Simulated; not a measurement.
## W: geometry relaxation

W (Im-3m, 1 atom in the cell), computed with DFT, LDA, plane waves, PAW, no spin polarisation.

The structure derives from an entry of the Crystallography Open Database. Some settings of this run were made unusual or wrong on purpose. Figures and captions count atoms from 1; the log counts them from 0 in places.

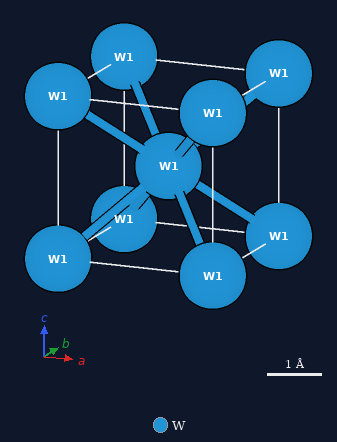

**Figure 1.** The input geometry (ball-and-stick view of the cell 2 times as large as that of the calculation, set on its symmetry axes, seen slightly off an axis; atoms are numbered from 1 in the order of the input).

### The input
```yaml
crystal:
  lattice:
    - [-1.5600961151, 1.5600961151, 1.5600961151]
    - [1.5600961151, -1.5600961151, 1.5600961151]
    - [1.5600961151, 1.5600961151, -1.5600961151]
  atoms:
    - { symbol: W, position: [0.0, 0.0, 0.0] }
basis:
  ecutwfc: 420
kpoints:
  mp_grid: { grid: [1, 1, 1] }
hamiltonian:
  xc: lda
scf:
  occupations: { method: fermi_dirac, width: 0.15 }
  max_iter: 60
output:
  forces: true
  eigenvalues: true
  stress: true
relax:
  adjacent_minimum: "off"
  f_tol: 0.001
  max_steps: 60
  cell: { stress_tol: 0.02, p_target: 11.0 }
```

Hardware: 1 thread of Intel Xeon (Granite Rapids), 32 GiB of memory available, shared host.

Launch command:
```bash
dft run input.yaml --threads 1 --pin off --max-ram 3072MiB --backend cpu --events-out ev --progress --plain --runs-dir out
```

### Log
```
The last accepted step is kept in [file] (removed where the run ends without a failure and the disk answers)
Engine: dft, x86_64-unknown-linux-gnu
Pseudopotentials: kind: paw
Pseudopotential: W, paw, valence charge 14, recommended cutoff 420 eV (normal), W.paw
Functional definition: SPW92
  exchange = slater_x
  correlation = pw_c
Crystal: 1 atoms, lattice volume = 15.188 Å³
Basis set: ecut = 420 eV, 321 PW (Γ)
Bands: 11, of which v1, the nominal top of the filled ones, is band 7 counted from 1 (6 counted from 0)
Symmetry: 48 space group operations
Space group: Im-3m (ITA 229), of the structure as read, at distance tolerance 2.5e-5 Å
k-points: 1
Non-local potential: W, projectors of the file, l = 0: 3, l = 1: 2, l = 2: 2, l = 3: 1
PAW form: soft (Blöchl's): semilocal exchange-correlation on the pseudo side does not see the compensation charge
PAW frozen core: W, regenerated for the run's functional, and the local potential with it (the file was generated under x = pbe(κ = 0.804, μ = 0.2195149727645171), c = pbe(β = 0.06672455060314922))
PAW one-centre angular grid: W, 590 points (default); XC on 64 Gauss nodes
Initial density: superposition of atomic densities (neutral atoms: chi_scale 0, normalization atom), corrected by the library's trained network
Initial wavefunctions: pseudopotential atomic-orbital guess
Functional: x = slater, c = lda
SCF iter   1: F=—  HF=-10130.615182 eV  |F-HF|=—  |Δ(HF+E_count)|=         —  Δρ=1.39e-1  dr2=1.77e0  ethr=1.77e-3  ⟨swp⟩=5.0  Hψ=62  notcnv=0
preconditioner: auto → none  [insulator: Δε(μ)=3.619 eV  Ē_g=9.887 eV  σ=0.150 eV  W_gap=0.67  n_scr=0 (ndim 8)  ℏωp=23.3 eV  f_vac=0.000  D(μ)=8.89/eV (n_scr^D=320)  ε∞_Penn≈6.6]
SCF iter   2: F=—  HF=-10129.928914 eV  |F-HF|=—  |Δ(HF+E_count)|=   6.86e-1  Δρ=6.41e-2  dr2=3.15e-1  ethr=1.77e-3  ⟨swp⟩=3.0  Hψ=30  notcnv=0
SCF iter   3: F=—  HF=-10129.816215 eV  |F-HF|=—  |Δ(HF+E_count)|=   1.13e-1  Δρ=6.46e-3  dr2=3.16e-3  ethr=1.77e-3  ⟨swp⟩=3.0  Hψ=18  notcnv=0
SCF iter   4: F=—  HF=-10129.815326 eV  |F-HF|=—  |Δ(HF+E_count)|=   8.89e-4  Δρ=3.96e-4  dr2=5.16e-6  ethr=2.26e-5  ⟨swp⟩=2.0  Hψ=15  notcnv=0
SCF iter   5: F=—  HF=-10129.815300 eV  |F-HF|=—  |Δ(HF+E_count)|=   2.60e-5  Δρ=4.24e-5  dr2=1.73e-7  ethr=3.68e-8  ⟨swp⟩=3.0  Hψ=19  notcnv=0
SCF iter   6: F=-10129.815300 eV  HF=-10129.815300 eV  |F-HF|=8.71e-10  |Δ(HF+E_count)|=   9.20e-8  Δρ=3.62e-6  dr2=1.15e-9  ethr=7.14e-10  ⟨swp⟩=5.0  Hψ=47  notcnv=0
SCF 1 converged in 6 iterations: F = -10129.815300 eV  dr2 = 1.15e-9
  greatest PAW one-centre occupation: 1.001 electrons in one spin orbital (limit 2), on the W atom at site 0 (counted from 0), in its partial waves of l = 1
relax step   1: F+E_penalty+E_count = -10129.81529990 eV  Δ(F+E_penalty+E_count) = +0.000e0 eV  max|allowed force component| = 0.000e0 eV/Å  Δτ_max = 0.0000 Å  P = +148.808 GPa  Ω = 15.188 Å³  (6 SCF iters, dr2 threshold 1.00e-7 eV, accepted)
Crystal: 1 atoms, lattice volume = 17.520 Å³
Initial density: handed on by an earlier stage of this run
Initial wavefunctions: those handed on with the density
iter 1 solved again at ethr=4.95e-4 eV; its pass at ethr=3.10e-3 eV (dr2=6.94e-2 eV) is discarded
SCF iter   1: F=—  HF=-10131.236496 eV  |F-HF|=—  |Δ(HF+E_count)|=         —  Δρ=2.32e-2  dr2=6.89e-2  ethr=4.95e-4  ⟨swp⟩=1.0  Hψ=74  notcnv=0
preconditioner: auto → none  [insulator: Δε(μ)=2.706 eV  Ē_g=8.798 eV  σ=0.150 eV  W_gap=0.67  n_scr=0 (ndim 8)  ℏωp=21.7 eV  f_vac=0.000  D(μ)=8.89/eV (n_scr^D=248)  ε∞_Penn≈7.1]
SCF iter   2: F=—  HF=-10131.216792 eV  |F-HF|=—  |Δ(HF+E_count)|=   1.97e-2  Δρ=1.09e-2  dr2=1.26e-2  ethr=4.92e-4  ⟨swp⟩=3.0  Hψ=20  notcnv=0
SCF iter   3: F=—  HF=-10131.213979 eV  |F-HF|=—  |Δ(HF+E_count)|=   2.81e-3  Δρ=1.29e-3  dr2=1.69e-4  ethr=8.99e-5  ⟨swp⟩=1.0  Hψ=11  notcnv=0
SCF iter   4: F=—  HF=-10131.213963 eV  |F-HF|=—  |Δ(HF+E_count)|=   1.54e-5  Δρ=1.16e-4  dr2=8.69e-7  ethr=1.21e-6  ⟨swp⟩=2.0  Hψ=14  notcnv=0
SCF iter   5: F=—  HF=-10131.213967 eV  |F-HF|=—  |Δ(HF+E_count)|=   3.46e-6  Δρ=3.78e-5  dr2=1.64e-7  ethr=7.14e-10  ⟨swp⟩=6.0  Hψ=64  notcnv=0
SCF iter   6: F=-10131.213967 eV  HF=-10131.213967 eV  |F-HF|=7.65e-9  |Δ(HF+E_count)|=   7.61e-8  Δρ=9.63e-6  dr2=1.03e-8  ethr=7.14e-10  ⟨swp⟩=5.0  Hψ=54  notcnv=0
SCF 2 converged in 6 iterations: F = -10131.213967 eV  dr2 = 1.03e-8
  greatest PAW one-centre occupation: 1.000 electrons in one spin orbital (limit 2), on the W atom at site 0 (counted from 0), in its partial waves of l = 0
relax step   2: F+E_penalty+E_count = -10131.21396687 eV  Δ(F+E_penalty+E_count) = -1.399e0 eV  max|allowed force component| = 0.000e0 eV/Å  Δτ_max = 0.0000 Å  P = +54.261 GPa  Ω = 17.520 Å³  energy of the carried Pulay correction = -1.897e-4 eV  (6 SCF iters, dr2 threshold 1.00e-7 eV, accepted)
Crystal: 1 atoms, lattice volume = 18.840 Å³
Basis set: ecut = 420 eV, 369 PW (Γ)
iter 1 solved again at ethr=1.06e-4 eV; its pass at ethr=3.10e-3 eV (dr2=1.49e-2 eV) is discarded
SCF iter   1: F=—  HF=-10131.529285 eV  |F-HF|=—  |Δ(HF+E_count)|=         —  Δρ=1.05e-2  dr2=1.48e-2  ethr=1.06e-4  ⟨swp⟩=1.0  Hψ=72  notcnv=0
preconditioner: auto → none  [insulator: Δε(μ)=2.497 eV  Ē_g=8.504 eV  σ=0.150 eV  W_gap=0.67  n_scr=0 (ndim 8)  ℏωp=21.0 eV  f_vac=0.000  D(μ)=8.89/eV (n_scr^D=248)  ε∞_Penn≈7.1]
SCF iter   2: F=—  HF=-10131.525506 eV  |F-HF|=—  |Δ(HF+E_count)|=   3.78e-3  Δρ=5.03e-3  dr2=2.86e-3  ethr=1.06e-4  ⟨swp⟩=2.0  Hψ=15  notcnv=0
SCF iter   3: F=—  HF=-10131.524942 eV  |F-HF|=—  |Δ(HF+E_count)|=   5.64e-4  Δρ=5.35e-4  dr2=3.45e-5  ethr=2.04e-5  ⟨swp⟩=1.0  Hψ=11  notcnv=0
SCF iter   4: F=—  HF=-10131.524909 eV  |F-HF|=—  |Δ(HF+E_count)|=   3.24e-5  Δρ=5.04e-5  dr2=1.56e-7  ethr=2.46e-7  ⟨swp⟩=2.0  Hψ=15  notcnv=0
SCF iter   5: F=-10131.524909 eV  HF=-10131.524909 eV  |F-HF|=1.30e-8  |Δ(HF+E_count)|=   1.50e-8  Δρ=1.09e-5  dr2=1.72e-8  ethr=7.14e-10  ⟨swp⟩=5.0  Hψ=57  notcnv=0
SCF 3 converged in 5 iterations: F = -10131.524909 eV  dr2 = 1.72e-8
relax step   3: F+E_penalty+E_count = -10131.52490926 eV  Δ(F+E_penalty+E_count) = -3.109e-1 eV  max|allowed force component| = 0.000e0 eV/Å  Δτ_max = 0.0000 Å  P = +23.170 GPa  Ω = 18.840 Å³  energy of the carried Pulay correction = -2.857e-4 eV  (5 SCF iters, dr2 threshold 1.00e-7 eV, accepted)
Crystal: 1 atoms, lattice volume = 19.412 Å³
Basis set: ecut = 420 eV, 381 PW (Γ)
iter 1 solved again at ethr=1.72e-5 eV; its pass at ethr=3.10e-3 eV (dr2=2.40e-3 eV) is discarded
SCF iter   1: F=—  HF=-10131.589462 eV  |F-HF|=—  |Δ(HF+E_count)|=         —  Δρ=4.09e-3  dr2=2.30e-3  ethr=1.72e-5  ⟨swp⟩=1.0  Hψ=69  notcnv=0
preconditioner: auto → none  [insulator: Δε(μ)=2.416 eV  Ē_g=8.387 eV  σ=0.150 eV  W_gap=0.67  n_scr=0 (ndim 8)  ℏωp=20.6 eV  f_vac=0.000  D(μ)=8.89/eV (n_scr^D=248)  ε∞_Penn≈7.1]
SCF iter   2: F=—  HF=-10131.588910 eV  |F-HF|=—  |Δ(HF+E_count)|=   5.52e-4  Δρ=1.97e-3  dr2=4.51e-4  ethr=1.64e-5  ⟨swp⟩=2.0  Hψ=15  notcnv=0
SCF iter   3: F=—  HF=-10131.588828 eV  |F-HF|=—  |Δ(HF+E_count)|=   8.20e-5  Δρ=2.12e-4  dr2=5.93e-6  ethr=3.22e-6  ⟨swp⟩=1.0  Hψ=11  notcnv=0
SCF iter   4: F=—  HF=-10131.588802 eV  |F-HF|=—  |Δ(HF+E_count)|=   2.60e-5  Δρ=1.92e-5  dr2=1.85e-8  ethr=7.14e-10  ⟨swp⟩=3.0  Hψ=43  notcnv=0
SCF iter   5: F=-10131.588802 eV  HF=-10131.588802 eV  |F-HF|=2.96e-10  |Δ(HF+E_count)|=   3.47e-9  Δρ=2.55e-6  dr2=5.21e-10  ethr=1.32e-10  ⟨swp⟩=3.0  Hψ=35  notcnv=0
SCF 4 converged in 5 iterations: F = -10131.588802 eV  dr2 = 5.21e-10
relax step   4: F+E_penalty+E_count = -10131.58880233 eV  Δ(F+E_penalty+E_count) = -6.389e-2 eV  max|allowed force component| = 0.000e0 eV/Å  Δτ_max = 0.0000 Å  P = +12.898 GPa  Ω = 19.412 Å³  energy of the carried Pulay correction = -3.251e-4 eV  (5 SCF iters, dr2 threshold 1.00e-7 eV, accepted)
Crystal: 1 atoms, lattice volume = 19.528 Å³
iter 1 solved again at ethr=6.85e-7 eV; its pass at ethr=3.10e-3 eV (dr2=9.59e-5 eV) is discarded
SCF iter   1: F=—  HF=-10131.597468 eV  |F-HF|=—  |Δ(HF+E_count)|=         —  Δρ=8.00e-4  dr2=8.77e-5  ethr=6.85e-7  ⟨swp⟩=2.0  Hψ=65  notcnv=0
preconditioner: auto → none  [insulator: Δε(μ)=2.403 eV  Ē_g=8.368 eV  σ=0.150 eV  W_gap=0.67  n_scr=0 (ndim 8)  ℏωp=20.6 eV  f_vac=0.000  D(μ)=8.89/eV (n_scr^D=248)  ε∞_Penn≈7.1]
SCF iter   2: F=—  HF=-10131.597447 eV  |F-HF|=—  |Δ(HF+E_count)|=   2.08e-5  Δρ=3.86e-4  dr2=1.73e-5  ethr=6.27e-7  ⟨swp⟩=2.0  Hψ=15  notcnv=0
SCF iter   3: F=—  HF=-10131.597444 eV  |F-HF|=—  |Δ(HF+E_count)|=   3.20e-6  Δρ=4.15e-5  dr2=2.32e-7  ethr=1.24e-7  ⟨swp⟩=1.0  Hψ=11  notcnv=0
SCF iter   4: F=-10131.597444 eV  HF=-10131.597444 eV  |F-HF|=1.38e-10  |Δ(HF+E_count)|=   5.24e-8  Δρ=3.68e-6  dr2=6.48e-10  ethr=7.14e-10  ⟨swp⟩=5.0  Hψ=55  notcnv=0
SCF 5 converged in 4 iterations: F = -10131.597444 eV  dr2 = 6.48e-10
relax step   5: F+E_penalty+E_count = -10131.59744396 eV  Δ(F+E_penalty+E_count) = -8.642e-3 eV  max|allowed force component| = 0.000e0 eV/Å  Δτ_max = 0.0000 Å  P = +11.009 GPa  Ω = 19.528 Å³  energy of the carried Pulay correction = -3.329e-4 eV  (4 SCF iters, dr2 threshold 1.00e-7 eV, accepted)
Initial wavefunctions: pseudopotential atomic-orbital guess (no wavefunctions were taken with the density)
iter 1 solved again at ethr=1.84e-8 eV; its pass at ethr=3.10e-3 eV (dr2=2.57e-6 eV) is discarded
SCF iter   1: F=—  HF=-10131.597822 eV  |F-HF|=—  |Δ(HF+E_count)|=         —  Δρ=4.93e-4  dr2=1.93e-6  ethr=1.84e-8  ⟨swp⟩=3.0  Hψ=93  notcnv=0
preconditioner: auto → none  [insulator: Δε(μ)=2.405 eV  Ē_g=8.369 eV  σ=0.150 eV  W_gap=0.67  n_scr=0 (ndim 8)  ℏωp=20.6 eV  f_vac=0.000  D(μ)=8.89/eV (n_scr^D=248)  ε∞_Penn≈7.0]
SCF iter   2: F=—  HF=-10131.597833 eV  |F-HF|=—  |Δ(HF+E_count)|=   1.05e-5  Δρ=2.46e-4  dr2=4.74e-7  ethr=1.38e-8  ⟨swp⟩=1.0  Hψ=11  notcnv=0
SCF iter   3: F=—  HF=-10131.597836 eV  |F-HF|=—  |Δ(HF+E_count)|=   3.06e-6  Δρ=2.14e-6  dr2=4.85e-10  ethr=3.39e-9  ⟨swp⟩=1.0  Hψ=11  notcnv=0
SCF iter   4: F=—  HF=-10131.597836 eV  |F-HF|=—  |Δ(HF+E_count)|=  1.46e-11  Δρ=6.48e-7  dr2=1.92e-11  ethr=3.46e-12  ⟨swp⟩=2.0  Hψ=18  notcnv=0
SCF iter   5: F=-10131.597836 eV  HF=-10131.597836 eV  |F-HF|=3.64e-12  |Δ(HF+E_count)|=  1.09e-11  Δρ=4.68e-8  dr2=2.04e-13  ethr=1.00e-12  ⟨swp⟩=5.0  Hψ=43  notcnv=0
SCF 6 converged in 5 iterations: F = -10131.597836 eV  dr2 = 2.04e-13
relax step   6: F+E_penalty+E_count = -10131.59783590 eV  Δ(F+E_penalty+E_count) = -3.919e-4 eV  max|allowed force component| = 0.000e0 eV/Å  Δτ_max = 0.0000 Å  P = +11.034 GPa  Ω = 19.528 Å³  stress off target by 3.36e-2 GPa  SCF on the basis re-selected at this cell (its energy is not comparable with the rows above)  (5 SCF iters)
basis re-selected at this cell: Δ(F+E_penalty+E_count) = -3.919e-4 eV, ΔP = +0.024 GPa vs the last step (what re-selecting the basis moved, of the pressure what is left beyond the Pulay correction that the steps carried, after the strain that the cell walked since its last selection, with what the two solves' SCF thresholds leave and, on support functions, any second-order correction that the steps lacked; it is no measure of the basis error at this ecutwfc). This SCF's stress stands 3.36e-2 GPa from its target on what of the cell is left free (relax.cell.stress_tol is 2.00e-2 GPa) and its largest allowed force component is 0.00e0 eV/Å (relax.f_tol is 1.00e-3 eV/Å): not within both, so this SCF does not close the relaxation
Crystal: 1 atoms, lattice volume = 19.531 Å³
iter 1 solved again at ethr=2.13e-10 eV; its pass at ethr=3.10e-3 eV (dr2=2.98e-8 eV) is discarded
SCF iter   1: F=—  HF=-10131.597978 eV  |F-HF|=—  |Δ(HF+E_count)|=         —  Δρ=1.42e-5  dr2=2.76e-8  ethr=2.13e-10  ⟨swp⟩=2.0  Hψ=66  notcnv=0
SCF iter   2: F=—  HF=-10131.597978 eV  |F-HF|=—  |Δ(HF+E_count)|=   6.46e-9  Δρ=6.87e-6  dr2=5.46e-9  ethr=1.97e-10  ⟨swp⟩=2.0  Hψ=15  notcnv=0
SCF iter   3: F=-10131.597978 eV  HF=-10131.597978 eV  |F-HF|=2.55e-11  |Δ(HF+E_count)|=   1.03e-9  Δρ=7.22e-7  dr2=6.95e-11  ethr=2.01e-11  ⟨swp⟩=4.0  Hψ=32  notcnv=0
SCF 7 converged in 3 iterations: F = -10131.597978 eV  dr2 = 6.95e-11
relax step   7: F+E_penalty+E_count = -10131.59797822 eV  Δ(F+E_penalty+E_count) = -1.423e-4 eV  max|allowed force component| = 0.000e0 eV/Å  Δτ_max = 0.0000 Å  P = +11.000 GPa  Ω = 19.531 Å³  energy of the carried Pulay correction = -3.104e-7 eV  (3 SCF iters, dr2 threshold 2.82e-9 eV, accepted)
iter 1 solved again at ethr=3.69e-9 eV; its pass at ethr=3.10e-3 eV (dr2=5.16e-7 eV) is discarded
SCF iter   1: F=—  HF=-10131.597978 eV  |F-HF|=—  |Δ(HF+E_count)|=         —  Δρ=7.00e-7  dr2=6.76e-11  ethr=3.69e-9  ⟨swp⟩=3.0  Hψ=91  notcnv=0
SCF iter   2: F=—  HF=-10131.597978 eV  |F-HF|=—  |Δ(HF+E_count)|=  2.73e-10  Δρ=3.54e-7  dr2=1.34e-11  ethr=1.00e-12  ⟨swp⟩=3.0  Hψ=20  notcnv=0
SCF iter   3: F=-10131.597978 eV  HF=-10131.597978 eV  |F-HF|=0.00e0  |Δ(HF+E_count)|=  1.82e-12  Δρ=4.59e-8  dr2=2.12e-13  ethr=1.00e-12  ⟨swp⟩=4.0  Hψ=46  notcnv=0
SCF 8 converged in 3 iterations: F = -10131.597978 eV  dr2 = 2.12e-13
relax step   8: F+E_penalty+E_count = -10131.59797822 eV  Δ(F+E_penalty+E_count) = -5.457e-12 eV  max|allowed force component| = 0.000e0 eV/Å  Δτ_max = 0.0000 Å  P = +11.000 GPa  Ω = 19.531 Å³  stress off target by 4.08e-4 GPa  SCF on the basis re-selected at this cell (its energy is not comparable with the rows above)  (3 SCF iters)
```

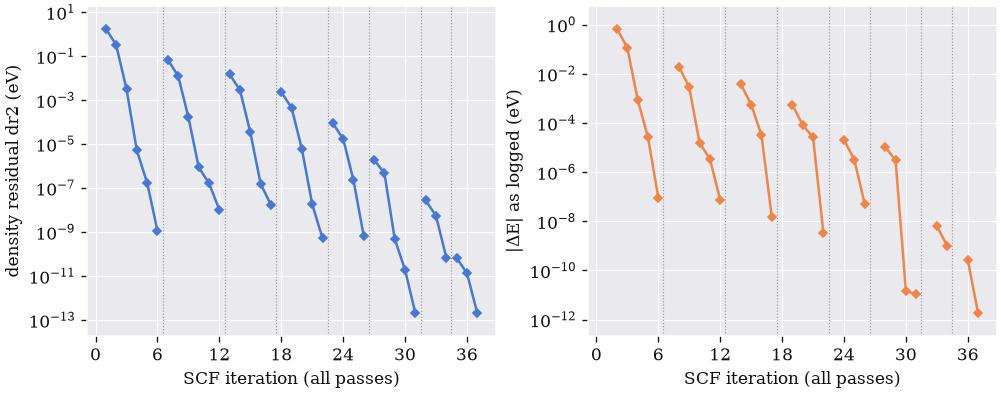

**Figure 2.** Convergence of the self-consistent field: density residual dr2 and size of the energy change against the SCF iteration. The dotted lines part the SCF passes of the relaxation: geometry steps, rejected trials and re-solves on a re-selected basis. The 8 passes take 3 to 6 iterations each, 37 in all.

```
basis re-selected at this cell: Δ(F+E_penalty+E_count) = -5.457e-12 eV, ΔP = -0.000 GPa vs the last step (what re-selecting the basis moved, of the pressure what is left beyond the Pulay correction that the steps carried, after the strain that the cell walked since its last selection, with what the two solves' SCF thresholds leave and, on support functions, any second-order correction that the steps lacked; it is no measure of the basis error at this ecutwfc). This SCF's stress stands 4.08e-4 GPa from its target on what of the cell is left free (relax.cell.stress_tol is 2.00e-2 GPa) and its largest allowed force component is 0.00e0 eV/Å (relax.f_tol is 1.00e-3 eV/Å): within both
SCF converged after 3 iterations
Free energy (F): -10131.597978 eV
Harris-Foulkes:  -10131.597978 eV  (|F-HF|=0.00e0)
Internal energy: -10131.025113 eV  (E = F + TS)
E sigma→0 (E₀):  -10131.311546 eV
Entropy (-TS):   -0.572865 eV (-572.865 meV/atom)
Fermi energy:    17.543045 eV
--- Per-component energies (eV) ---
  E_band       = -137.476926
  E_kinetic    = 441.823732
  E_local      = -773.219502  (includes V_loc(G=0)·N_el)
  E_nonlocal   = 13.977639
  E_hartree    = 272.868279
  E_xc         = -262.522706
  E_vxc        = -235.848784  (∫ρ·V_xc dr)
  E_paw        = -8310.651326  (= ΣΔE_a)
  E_vpaw       = -129.946516  (= ΣTr[D̂ρ^β])
  E_aug_tail   = -0.000059  (compensation charges beyond the density's cutoff)
  E_ewald      = -1513.584322
  E_core_change = 0.283153  (= ΣΔE_core)
  E_smearing   = -0.572865  (= −TS)
  E_closure    = 0.000000  (closes the sum)
  Σ components = -10131.597978   (vs F -10131.597978, Δ=0.00e0)
--- Forces (eV/Å), atoms counted from 1 ---
  atom   1  W     -0.00000000    -0.00000000     0.00000000
  max |Σ_I F_I| component: 4.69e-26 eV/Å
--- Stress (GPa, compression-positive) ---
       11.000408      -0.000000       0.000000
       -0.000000      11.000408      -0.000000
        0.000000      -0.000000      11.000408
  P = ⅓ Tr σ = 11.0004 GPa (110.004 kbar)
--- Band table (eV) ---
  k-point 0: bands = ["-55.1942", "-19.1739", "-19.1739", "-19.1739", "9.0994", "17.4391", "17.4391", "17.4391", "19.8436", "19.8436", "31.4817"]
--- Relaxed structure (6 steps of the walk, 6 accepted, 2 SCFs on fresh bases) ---
  F+E_penalty+E_count = -10131.59797822 eV   max|allowed force component| = 0.000e0 eV/Å   (the final SCF, on the basis selected at the relaxed cell)
  cell:  # Å, volume = 19.5305 Å³
    - [-1.6964894950524634, 1.6964894950524634, 1.6964894950524634]
    - [1.6964894950524634, -1.6964894950524634, 1.6964894950524634]
    - [1.6964894950524634, 1.6964894950524634, -1.6964894950524634]
  atoms:
    - { symbol: W, position: [0.0, 0.0, 0.0] }
```

### Trajectory as extended XYZ (Å, eV, eV/Å), 8 frames, from step=1 to step=8
```
1
Lattice="-1.5601 1.5601 1.5601 1.5601 -1.5601 1.5601 1.5601 1.5601 -1.5601" Properties=species:S:1:pos:R:3:forces:R:3 step=1 energy=-10129.81530 pressure_GPa=148.81
W     0.0000    0.0000    0.0000    0.0000   0.0000   0.0000
1
Lattice="-1.6362 1.6362 1.6362 1.6362 -1.6362 1.6362 1.6362 1.6362 -1.6362" Properties=species:S:1:pos:R:3:forces:R:3 step=2 energy=-10131.21397 pressure_GPa=54.26
W     0.0000    0.0000    0.0000    0.0000   0.0000   0.0000
1
Lattice="-1.6763 1.6763 1.6763 1.6763 -1.6763 1.6763 1.6763 1.6763 -1.6763" Properties=species:S:1:pos:R:3:forces:R:3 step=3 energy=-10131.52491 pressure_GPa=23.17
W     0.0000    0.0000    0.0000    0.0000   0.0000   0.0000
1
Lattice="-1.6931 1.6931 1.6931 1.6931 -1.6931 1.6931 1.6931 1.6931 -1.6931" Properties=species:S:1:pos:R:3:forces:R:3 step=4 energy=-10131.58880 pressure_GPa=12.90
W     0.0000    0.0000    0.0000    0.0000   0.0000   0.0000
1
Lattice="-1.6964 1.6964 1.6964 1.6964 -1.6964 1.6964 1.6964 1.6964 -1.6964" Properties=species:S:1:pos:R:3:forces:R:3 step=5 energy=-10131.59744 pressure_GPa=11.01
W     0.0000    0.0000    0.0000    0.0000   0.0000   0.0000
1
Lattice="-1.6964 1.6964 1.6964 1.6964 -1.6964 1.6964 1.6964 1.6964 -1.6964" Properties=species:S:1:pos:R:3:forces:R:3 step=6 energy=-10131.59784 pressure_GPa=11.03
W     0.0000    0.0000    0.0000    0.0000   0.0000   0.0000
1
Lattice="-1.6965 1.6965 1.6965 1.6965 -1.6965 1.6965 1.6965 1.6965 -1.6965" Properties=species:S:1:pos:R:3:forces:R:3 step=7 energy=-10131.59798 pressure_GPa=11.00
W     0.0000    0.0000    0.0000    0.0000   0.0000   0.0000
1
Lattice="-1.6965 1.6965 1.6965 1.6965 -1.6965 1.6965 1.6965 1.6965 -1.6965" Properties=species:S:1:pos:R:3:forces:R:3 step=8 energy=-10131.59798 pressure_GPa=11.00
W     0.0000    0.0000    0.0000    0.0000   0.0000   0.0000
```

### What the run reported

- outcome: converged
- space group (tolerance 0.01 Å): Im-3m (229)
- electrons treated: 14
- free energy: −10131.5980 eV
- Fermi energy: 17.543 eV
- gap on the k-point mesh: none (metallic)
- pressure: 11.00 GPa
- final volume: 19.53 Å³
- largest force (length of the vector) at the end: under 0.001 eV/Å
- final cell: a = 2.938 Å, b = 2.938 Å, c = 2.938 Å, α = 109.47°, β = 109.47°, γ = 109.47°
- wall time: 0.77 s
- peak memory: 0.29 GiB

### Diagnosis

A setting was made wrong on purpose: one k-point for a small cell (`kpoints.mp_grid.grid`). One point cannot sample the zone of a small cell. The run converged all the same; its numbers are those of the faulty input and shouldn't be used. Results for this metal are sensitive to the k-point mesh.
